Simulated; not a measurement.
**B3H (triplet): inputs that go wrong at a displaced geometry (v1)**

1 input is run for B3H (triplet) as typed; the log has to tell whether the result can be used and what must change.

Computed with an electronic-structure code, Gaussian basis. Level: the settings change from run to run.

25 further runs of the same task are left out: 9 that didn't finish, 16 set aside as unsound or not needed.

### Step 1. The system

The geometry is a PBE0/def2-TZVP stationary point (not a proven minimum) with its atoms shifted at random (size 0.040 Å).

4 atoms, charge 0, spin multiplicity 3.

Atoms are counted from 1 here; the program's logs count them from 0.

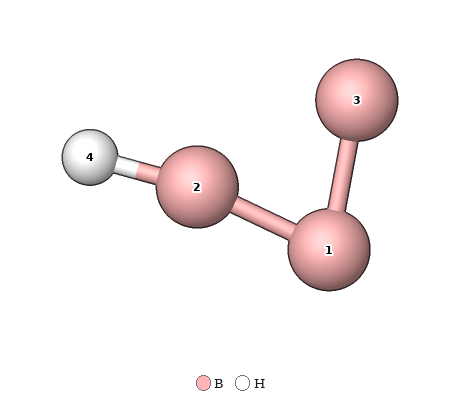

The structure; boron pink, hydrogen white; atoms are numbered from 1 in the order of the file.

Coordinates:

```xyz
4
charge 0, multiplicity 3
B    -0.0133   -0.8047   -0.3249
B    -0.0141    0.0377    0.9611
B     0.0338    0.7208   -0.8261
H    -0.0689    0.4950    2.0378
```

### Step 2. Input 1

Input file in.yaml:

```yaml
crystal:
  periodic: [false, false, false]
  atoms:
    - {symbol: B, position_ang: [-0.013290, -0.804653, -0.324932]}
    - {symbol: B, position_ang: [-0.014123, 0.037711, 0.961075]}
    - {symbol: B, position_ang: [0.033841, 0.720789, -0.826134]}
    - {symbol: H, position_ang: [-0.068936, 0.495028, 2.037822]}
basis:
  gaussian: {orbitals: "6-31G*"}
magnetization: {spin_polarized: true, initial_magnetization: 8}
hamiltonian: {xc: {name: r2SCAN}, pseudopotentials: {relativity: none}}
correlation: {method: ccsd, electrons: outside_noble_gas}
accuracy: high
output: {forces: true}
```

On the command line:

```console
dft run in.yaml --threads 1 --pin off --events-out ev --progress --plain --max-ram 2393MiB
```

What it wrote, shortened:

```text
Functional definition: r2SCAN
  name "r2SCAN"
  cite "Furness, Kaplan, Ning, Perdew & Sun, J. Phys. Chem. Lett. 11, 8208 (2020) doi:10.1021/acs.jpclett.0c02405"
  cite "Furness, Kaplan, Ning, Perdew & Sun, J. Phys. Chem. Lett. 11, 9248 (2020) doi:10.1021/acs.jpclett.0c03077"
  parent r2scan
[...]
1006 factors; integrals over basis functions are off by at most 3.1e-9 eV
[...]
mean field -2021.09331312 eV, -74.2738093108 hartree, gradient 2.5e-8 eV, S^2 20.003015; 4 other end points of the search recorded, 0 dependent functions left out
3 core orbitals not correlated: weight in the atoms' cores, before any rotation towards them, 1.000 or more for the frozen orbitals, at most 0.000 for the correlated occupied ones
reference -2011.15360960 eV, -73.9085319440 hartree; 9, 1 occupied and 35, 43 virtual orbitals, 1006 factors
second order -3.06485686 eV of doubles, -0.11592162 eV of singles
cycle   1  -3.58133678 eV  change   -4.0e-1 eV  update   4.4e-2
[...]
cycle  27  -3.71322450 eV  change   4.2e-11 eV  update  8.0e-10
[...]
Total energy: -2014.86683410 eV, -74.0449904274 hartree
Atom 0 at    -0.013290    -0.804653    -0.324932 Å, force    -0.384766    -9.112497    -3.886457 eV/Å
Atom 1 at    -0.014123     0.037711     0.961075 Å, force     0.849331     2.848286    -0.101067 eV/Å
Atom 2 at     0.033841     0.720789    -0.826134 Å, force     0.070192     4.655298     0.149556 eV/Å
Atom 3 at    -0.068936     0.495028     2.037822 Å, force    -0.534757     1.608913     3.837968 eV/Å
Dipole moment:    -0.048863     0.256968     0.939268 e Å
```

It took 19 s on 1 thread of Arm Neoverse V2, shared host; peak memory 0.26 GiB.

What is wrong: The run converged, which proves nothing about the input. Far too many unpaired electrons are asked for. Its energy belongs to the state of multiplicity 9, not to the triplet that was meant. To mend it, set initial_magnetization to that of the wanted state.

### Step 3. Summary

```tsv
input	level	ended	cause	time
1	CCSD/6-31G*	converged	far too many unpaired electrons are asked for	19 s
```

1 converged. The input that converges on a wrong geometry or spin is the dangerous one: no error points at it, so geometry and ⟨S²⟩ have to be checked.
